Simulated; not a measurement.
# C2H9AlS: single-point calculation

C2H9AlS, SMILES C[S+](C)[AlH3-], computed with RKS PBE/cc-pVDZ.

Some settings of this run were made unusual or wrong on purpose. The geometry comes from this level: PBE0-D4/def2-TZVP.

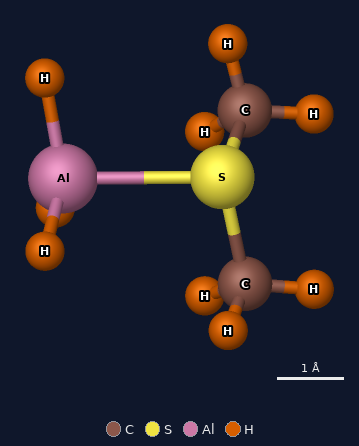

The structure as given in the input (ball-and-stick view, seen at an oblique angle). Sticks mark near contacts. Bond lengths as drawn: Al–H 1.60 to 1.61 Å, Al–S 2.44 Å, C–H 1.09 Å and C–S 1.80 Å.

## The input
```yaml
crystal:
  periodic: [false, false, false]
  atoms:
    - {symbol: C, position_ang: [-0.617171, 1.481461, -0.487779]}
    - {symbol: S, position_ang: [0.651144, 0.225947, -0.684784]}
    - {symbol: C, position_ang: [1.362910, 0.207000, 0.963574]}
    - {symbol: Al, position_ang: [-0.721887, -1.788441, -0.578832]}
    - {symbol: H, position_ang: [-1.290423, 1.205581, 0.324511]}
    - {symbol: H, position_ang: [-0.152806, 2.449488, -0.299914]}
    - {symbol: H, position_ang: [-1.173796, 1.518879, -1.423800]}
    - {symbol: H, position_ang: [0.586980, -0.001669, 1.700859]}
    - {symbol: H, position_ang: [2.103040, -0.592593, 0.979590]}
    - {symbol: H, position_ang: [1.850359, 1.160454, 1.166706]}
    - {symbol: H, position_ang: [0.438137, -2.885590, -0.493580]}
    - {symbol: H, position_ang: [-1.474804, -1.403332, 0.788726]}
    - {symbol: H, position_ang: [-1.541385, -1.611985, -1.940379]}
basis:
  gaussian: {orbitals: cc-pVDZ, final_grid: {core_spheres: 1, valence_spheres: 1, degree: 1}}
hamiltonian: {xc: {name: PBE}}
output: {forces: true}
```

Machine: 4 threads of Intel Xeon @ 2.50GHz, 15 GiB of memory available, shared host.

Launched with:
```bash
dft run in.yaml --threads 4 --pin off --events-out ev --progress --plain --max-ram 10444MiB
```

## Log
```
Functional definition: PBE
  name "PBE"
  cite "Perdew, Burke & Ernzerhof, Phys. Rev. Lett. 77, 3865 (1996) doi:10.1103/PhysRevLett.77.3865"
  parent pbe
  parameter kappa = 0.804
  parameter beta = 0.06672455060314922
  exchange = pbe_x(kappa = kappa, mu = beta*pi^2/3)
  correlation = pbe_c(beta = beta)
1386 factors; their error is unknown
mean field evaluation 1: about -19631.7543 eV, gradient 6.0e1 eV
mean field evaluation 2: about -19621.5376 eV, gradient 8.3e1 eV
mean field evaluation 4: about -19640.8984 eV, gradient 2.4e0 eV
mean field evaluation 8: about -19619.0762 eV, gradient 3.2e1 eV
mean field evaluation 16: about -19660.1959 eV, gradient 1.4e1 eV
mean field -19664.18934288 eV, -722.6456294845 hartree, gradient 1.9e-5 eV, S^2 0.000000; 0 other end points of the search recorded, 0 dependent functions left out
the calculation of the forces begins
reference -19664.18947633 eV, -722.6456343888 hartree; 25, 25 occupied and 84, 84 virtual orbitals, 1386 factors
Total energy: -19664.18947633 eV, -722.6456343888 hartree
Atom 0 at    -0.617171     1.481461    -0.487779 Å, force     1.551508   -11.901871    -7.480948 eV/Å
Atom 1 at     0.651144     0.225947    -0.684784 Å, force     0.342720    16.824233    14.327978 eV/Å
Atom 2 at     1.362910     0.207000     0.963574 Å, force    -2.303924    -9.449753   -10.282215 eV/Å
Atom 3 at    -0.721887    -1.788441    -0.578832 Å, force    -6.212947     0.508638     8.853665 eV/Å
Atom 4 at    -1.290423     1.205581     0.324511 Å, force     3.239922     0.953622    -1.338481 eV/Å
Atom 5 at    -0.152806     2.449488    -0.299914 Å, force     1.255030    -1.565432     0.672135 eV/Å
Atom 6 at    -1.173796     1.518879    -1.423800 Å, force    -0.100391     2.347532     3.650096 eV/Å
Atom 7 at     0.586980    -0.001669     1.700859 Å, force     1.555761     2.023279    -2.573255 eV/Å
Atom 8 at     2.103040    -0.592593     0.979590 Å, force    -1.168461     3.057692     2.848766 eV/Å
Atom 9 at     1.850359     1.160454     1.166706 Å, force    -1.585505     0.262035    -1.392097 eV/Å
Atom 10 at     0.438137    -2.885590    -0.493580 Å, force     1.105042    -0.765927     0.475064 eV/Å
Atom 11 at    -1.474804    -1.403332     0.788726 Å, force     3.186198    -2.826620    -6.853863 eV/Å
Atom 12 at    -1.541385    -1.611985    -1.940379 Å, force    -0.864952     0.532572    -0.906845 eV/Å
Dipole moment:    -0.208964     0.020733     0.301764 e Å
```

## Outcome

- outcome: converged
- total energy: −19664.1895 eV
- SCF solution under orbital rotations: stable
- largest force (length of the vector): 22.101 eV/Å
- dipole moment: 1.77 D
- wall time: 1.3 s (CPU time 4.4 s)
- peak memory: 0.24 GiB

## Diagnosis

The input was spoiled on purpose: grid. The run converged all the same; its numbers are those of the faulty input and shouldn't be used.
